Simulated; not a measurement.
# C3H7BO: a spread of methods and bases

Aim: run C3H7BO under a spread of inputs, and see what each costs and gives.

Method: the settings change from run to run; program: unnamed code, Gaussian basis.

## (1) The relaxed structure

The structure was relaxed beforehand with PBE0-D4 in a triple-zeta def2 set.

12 atoms, charge 0, spin multiplicity 1.

Atoms are counted from 1 here; the program's logs count them from 0.

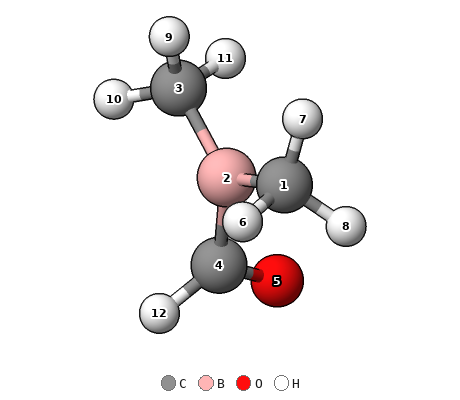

The structure; carbon grey, boron pink, oxygen red, hydrogen white; atoms are numbered from 1 in the order of the file.

## (2) RPBE/cc-pVTZ-DK

Set apart from the defaults: charge -1, multiplicity 2, atoms shaken by 0.08 Å, finite nuclei, D3(BJ) with three-body dispersion.

Contents of in.yaml:

```yaml
crystal:
  periodic: [false, false, false]
  atoms:
    - {symbol: C, position_ang: [-1.403245, -0.124523, 0.526489]}
    - {symbol: B, position_ang: [-0.003151, -0.007159, -0.025339]}
    - {symbol: C, position_ang: [1.289514, -0.735705, 0.173474]}
    - {symbol: C, position_ang: [0.111963, 1.252732, -1.113765]}
    - {symbol: O, position_ang: [-0.375115, 1.097620, -2.281090]}
    - {symbol: H, position_ang: [-1.505828, 0.558434, 1.410702]}
    - {symbol: H, position_ang: [-1.403943, -1.106805, 1.248337]}
    - {symbol: H, position_ang: [-2.172590, -0.223410, -0.031906]}
    - {symbol: H, position_ang: [1.389669, -1.424052, 1.149885]}
    - {symbol: H, position_ang: [2.181425, -0.188201, 0.353930]}
    - {symbol: H, position_ang: [1.356245, -1.499015, -0.586738]}
    - {symbol: H, position_ang: [0.250093, 2.388945, -0.794307]}
basis:
  gaussian: {orbitals: cc-pVTZ-DK, nuclear_model: gaussian}
total_charge: -1
magnetization: {spin_polarized: true, initial_magnetization: 1}
hamiltonian: {xc: {name: RPBE}, dispersion: d3bjatm}
```

On the command line:

```
$ dft run in.yaml --threads 4 --pin off --events-out ev --progress --plain --max-ram 10444MiB
```

Standard output:

```text
Functional definition: RPBE
  name "RPBE"
  cite "Hammer, Hansen & Nørskov, Phys. Rev. B 59, 7413 (1999) doi:10.1103/PhysRevB.59.7413"
  cite "Perdew, Burke & Ernzerhof, Phys. Rev. Lett. 77, 3865 (1996) doi:10.1103/PhysRevLett.77.3865"
  parameter kappa = 0.804
  parameter beta = 0.06672455060314922
  exchange = rpbe_x(kappa = kappa, mu = beta*pi^2/3)
  correlation = pbe_c(beta = beta)
1295 factors; their error is unknown
mean field evaluation 1: about -5940.5746 eV, gradient 4.7e1 eV
mean field evaluation 2: about -5910.4075 eV, gradient 8.1e1 eV
mean field evaluation 4: about -5948.9718 eV, gradient 2.1e1 eV
mean field evaluation 8: about -5951.4003 eV, gradient 3.2e-1 eV
mean field evaluation 16: about -5951.3674 eV, gradient 3.9e-2 eV
mean field evaluation 32: about -5950.9438 eV, gradient 2.6e0 eV
mean field -5951.36735969 eV, -218.7087164870 hartree, gradient 8.0e-5 eV, S^2 0.754245; 4 other end points of the search recorded, 0 dependent functions left out
reference -5951.36739893 eV, -218.7087179291 hartree; 20, 19 occupied and 228, 229 virtual orbitals, 1295 factors
Total energy: -5952.39894959 eV, -218.7466267164 hartree
Relativity: scalar
```

It took 14 s on 4 threads of Intel Xeon at 2.50GHz, shared host; peak memory 0.4 GiB.

⟨S²⟩ 0.754.

## (3) CAM-B3LYP/cc-pVDZ

Options: atoms shaken by 0.15 Å, D3(BJ) with three-body dispersion, the search for lower states set to full.

Contents of in.yaml:

```yaml
crystal:
  periodic: [false, false, false]
  atoms:
    - {symbol: C, position_ang: [-1.182387, -0.384810, 0.625071]}
    - {symbol: B, position_ang: [-0.037419, 0.121815, -0.219642]}
    - {symbol: C, position_ang: [1.258988, -0.494133, 0.384343]}
    - {symbol: C, position_ang: [-0.186653, 1.199924, -1.140815]}
    - {symbol: O, position_ang: [-0.204919, 0.739688, -2.313218]}
    - {symbol: H, position_ang: [-1.580320, 0.476880, 1.393106]}
    - {symbol: H, position_ang: [-1.750347, -1.228813, 1.261296]}
    - {symbol: H, position_ang: [-2.267351, 0.022466, 0.132684]}
    - {symbol: H, position_ang: [1.321763, -1.251948, 1.169978]}
    - {symbol: H, position_ang: [2.568290, -0.160459, 0.308677]}
    - {symbol: H, position_ang: [1.369678, -1.466286, -0.682867]}
    - {symbol: H, position_ang: [0.386782, 2.213309, -1.115810]}
basis:
  gaussian: {orbitals: cc-pVDZ}
hamiltonian: {xc: {name: CAM-B3LYP}, dispersion: d3bjatm}
scf: {lower_state_search: full}
```

Same command.

Standard output, shortened:

```text
Functional definition: CAM-B3LYP
  name "CAM-B3LYP"
  cite "Yanai, Tew & Handy, Chem. Phys. Lett. 393, 51 (2004) doi:10.1016/j.cplett.2004.06.011"
  cite "Iikura, Tsuneda, Yanai & Hirao, J. Chem. Phys. 115, 3540 (2001) doi:10.1063/1.1383587"
  cite "Becke, Phys. Rev. A 38, 3098 (1988) doi:10.1103/PhysRevA.38.3098"
  cite "Lee, Yang & Parr, Phys. Rev. B 37, 785 (1988) doi:10.1103/PhysRevB.37.785"
  cite "Vosko, Wilk & Nusair, Can. J. Phys. 58, 1200 (1980) doi:10.1139/p80-159"
[...]
  # Exact exchange under (alpha + beta erf(omega r))/r, Becke's under what is left of 1/r.
[...]
1235 factors; their error is unknown
361 factors; integrals over basis functions are off by at most 1.4e-5 eV
[...]
mean field -5940.26483168 eV, -218.3007061082 hartree, gradient 4.4e-5 eV, S^2 0.000000; 0 other end points of the search recorded, 0 dependent functions left out
reference -5940.26494487 eV, -218.3007102676 hartree; 19, 19 occupied and 86, 86 virtual orbitals, 1235 factors
Total energy: -5940.43949743 eV, -218.3071249561 hartree
```

Run time: 2.6 s. Hardware: 4 threads of Intel Xeon at 2.50GHz, shared host.

## (4) CAM-B3LYP/aug-cc-pVDZ

Options: D3(BJ) dispersion, high accuracy.

Contents of in.yaml:

```yaml
crystal:
  periodic: [false, false, false]
  atoms:
    - {symbol: C, position_ang: [-1.362682, -0.259513, 0.628739]}
    - {symbol: B, position_ang: [0.014541, 0.074601, -0.020433]}
    - {symbol: C, position_ang: [1.321343, -0.736686, 0.231835]}
    - {symbol: C, position_ang: [0.086818, 1.279158, -1.046338]}
    - {symbol: O, position_ang: [-0.166274, 1.102094, -2.219151]}
    - {symbol: H, position_ang: [-1.539486, 0.483572, 1.420705]}
    - {symbol: H, position_ang: [-1.409230, -1.244741, 1.096553]}
    - {symbol: H, position_ang: [-2.194245, -0.142881, -0.071727]}
    - {symbol: H, position_ang: [1.295657, -1.356627, 1.130106]}
    - {symbol: H, position_ang: [2.235924, -0.138395, 0.219296]}
    - {symbol: H, position_ang: [1.404466, -1.420147, -0.627444]}
    - {symbol: H, position_ang: [0.390071, 2.304466, -0.708241]}
basis:
  gaussian: {orbitals: aug-cc-pVDZ}
hamiltonian: {xc: {name: CAM-B3LYP}, dispersion: d3bj}
accuracy: high
output: {forces: true}
```

Launched as before.

Standard output, shortened:

```text
Functional definition: CAM-B3LYP
  name "CAM-B3LYP"
  cite "Yanai, Tew & Handy, Chem. Phys. Lett. 393, 51 (2004) doi:10.1016/j.cplett.2004.06.011"
  cite "Iikura, Tsuneda, Yanai & Hirao, J. Chem. Phys. 115, 3540 (2001) doi:10.1063/1.1383587"
  cite "Becke, Phys. Rev. A 38, 3098 (1988) doi:10.1103/PhysRevA.38.3098"
  cite "Lee, Yang & Parr, Phys. Rev. B 37, 785 (1988) doi:10.1103/PhysRevB.37.785"
  cite "Vosko, Wilk & Nusair, Can. J. Phys. 58, 1200 (1980) doi:10.1139/p80-159"
[...]
  # Exact exchange under (alpha + beta erf(omega r))/r, Becke's under what is left of 1/r.
[...]
3484 factors; integrals over basis functions are off by at most 3.2e-9 eV
770 factors; integrals over basis functions are off by at most 2.2e-9 eV
[...]
mean field -5945.70121465 eV, -218.5004894975 hartree, gradient 7.0e-8 eV, S^2 0.000000; 0 other end points of the search recorded, 0 dependent functions left out
[...]
Atom 2 at     1.321343    -0.736686     0.231835 Å, force    -0.124003     0.081291    -0.003636 eV/Å
Atom 3 at     0.086818     1.279158    -1.046338 Å, force     0.100659     0.026972     0.530588 eV/Å
Atom 4 at    -0.166274     1.102094    -2.219151 Å, force    -0.117947    -0.058850    -0.569195 eV/Å
Atom 5 at    -1.539486     0.483572     1.420705 Å, force    -0.023607     0.109691     0.119164 eV/Å
Atom 6 at    -1.409230    -1.244741     1.096553 Å, force    -0.003971    -0.157847     0.074028 eV/Å
Atom 7 at    -2.194245    -0.142881    -0.071727 Å, force    -0.128241     0.017571    -0.117242 eV/Å
Atom 8 at     1.295657    -1.356627     1.130106 Å, force    -0.002208    -0.097697     0.144996 eV/Å
Atom 9 at     2.235924    -0.138395     0.219296 Å, force     0.146498     0.099382    -0.001914 eV/Å
Atom 10 at     1.404466    -1.420147    -0.627444 Å, force     0.006346    -0.094920    -0.127107 eV/Å
Atom 11 at     0.390071     2.304466    -0.708241 Å, force     0.020085     0.088918    -0.002456 eV/Å
Dipole moment:     0.091101    -0.084583     0.605691 e Å
```

Wall time 26 s (4 threads of Intel Xeon at 2.50GHz, shared host); peak memory 1.2 GiB.

Largest force 0.584 eV/Å, dipole 2.97 D.

## (5) LC-wPBE/aug-pcseg-2

This run has charge +1, multiplicity 2, relativity set to none.

Edit in.yaml of step 4 so:

```diff
@@ -16,5 +16,6 @@
 basis:
-  gaussian: {orbitals: aug-cc-pVDZ}
-hamiltonian: {xc: {name: CAM-B3LYP}, dispersion: d3bj}
-accuracy: high
+  gaussian: {orbitals: aug-pcseg-2}
+total_charge: 1
+magnetization: {spin_polarized: true, initial_magnetization: 1}
+hamiltonian: {xc: {name: LC-wPBE}, pseudopotentials: {relativity: none}}
 output: {forces: true}
```

The command is unchanged.

Standard output, shortened:

```text
Functional definition: LC-wPBE
  name "LC-wPBE"
  cite "Vydrov & Scuseria, J. Chem. Phys. 125, 234109 (2006) doi:10.1063/1.2409292"
  cite "Heyd & Scuseria, J. Chem. Phys. 120, 7274 (2004) doi:10.1063/1.1668634"
  cite "Ernzerhof & Perdew, J. Chem. Phys. 109, 3313 (1998) doi:10.1063/1.476928"
  cite "Perdew, Burke & Ernzerhof, Phys. Rev. Lett. 77, 3865 (1996) doi:10.1103/PhysRevLett.77.3865"
  parent pbe
[...]
1430 factors; their error is unknown
921 factors; integrals over basis functions are off by at most 3.8e-5 eV
[...]
mean field -5937.27362224 eV, -218.1907811886 hartree, gradient 4.3e-5 eV, S^2 0.758027; 0 other end points of the search recorded, 0 dependent functions left out
[...]
reference -5937.27362225 eV, -218.1907811889 hartree; 19, 18 occupied and 372, 373 virtual orbitals, 1430 factors
Total energy: -5937.27362225 eV, -218.1907811889 hartree
[...]
Atom 2 at     1.321343    -0.736686     0.231835 Å, force     0.124606     0.687773    -0.548023 eV/Å
Atom 3 at     0.086818     1.279158    -1.046338 Å, force    -0.471867     0.651490    -3.541093 eV/Å
Atom 4 at    -0.166274     1.102094    -2.219151 Å, force     0.623352     0.446818     2.695536 eV/Å
Atom 5 at    -1.539486     0.483572     1.420705 Å, force    -0.015205    -0.045102    -0.032453 eV/Å
Atom 6 at    -1.409230    -1.244741     1.096553 Å, force     0.279961     0.084328    -0.151958 eV/Å
Atom 7 at    -2.194245    -0.142881    -0.071727 Å, force    -0.044048    -0.028900     0.115900 eV/Å
Atom 8 at     1.295657    -1.356627     1.130106 Å, force    -0.234114     0.218484    -0.047042 eV/Å
Atom 9 at     2.235924    -0.138395     0.219296 Å, force     0.018242    -0.132877     0.010479 eV/Å
Atom 10 at     1.404466    -1.420147    -0.627444 Å, force    -0.012228     0.028652     0.009564 eV/Å
Atom 11 at     0.390071     2.304466    -0.708241 Å, force    -0.085757    -0.211311     0.031158 eV/Å
Dipole moment:     0.121949     0.475179     0.083214 e Å
```

Run time: 61 s. Hardware: 4 threads of Intel Xeon at 2.50GHz, shared host; peak memory 2.5 GiB.

Largest force 3.631 eV/Å, ⟨S²⟩ 0.758.

## (6) wB97X-V/def2-TZVP

Set apart from the defaults: multiplicity 3, restricted open-shell orbitals.

Edit in.yaml of step 5 so:

```diff
@@ -16,6 +16,4 @@
 basis:
-  gaussian: {orbitals: aug-pcseg-2}
-total_charge: 1
-magnetization: {spin_polarized: true, initial_magnetization: 1}
-hamiltonian: {xc: {name: LC-wPBE}, pseudopotentials: {relativity: none}}
-output: {forces: true}
+  gaussian: {orbitals: def2-TZVP}
+magnetization: {spin_polarized: false, initial_magnetization: 2}
+hamiltonian: {xc: {name: wB97X-V}}
```

Same command.

Standard output, shortened:

```text
Functional definition: wB97X-V
  name "wB97X-V"
  cite "Mardirossian & Head-Gordon, Phys. Chem. Chem. Phys. 16, 9904 (2014) doi:10.1039/C3CP54374A"
  cite "Becke, J. Chem. Phys. 107, 8554 (1997) doi:10.1063/1.475007"
  cite "Vydrov & Van Voorhis, J. Chem. Phys. 133, 244103 (2010) doi:10.1063/1.3521275"
[...]
      + integral(e_c_pw_opposite_spin*poly(b97_u_opposite, cos0, cos1)) + vv10(b, c)
1168 factors; their error is unknown
337 factors; integrals over basis functions are off by at most 1.0e-5 eV
[...]
mean field -5945.51384501 eV, -218.4936037900 hartree, gradient 1.1e-5 eV, S^2 2.000000; 2 other end points of the search recorded, 0 dependent functions left out
reference -5945.51384336 eV, -218.4936037295 hartree; 20, 18 occupied and 177, 179 virtual orbitals, 1168 factors
Total energy: -5945.51384336 eV, -218.4936037295 hartree
```

Wall time 26 s (4 threads of Intel Xeon at 2.50GHz, shared host); peak memory 0.81 GiB.

[end of part 1 of 2]
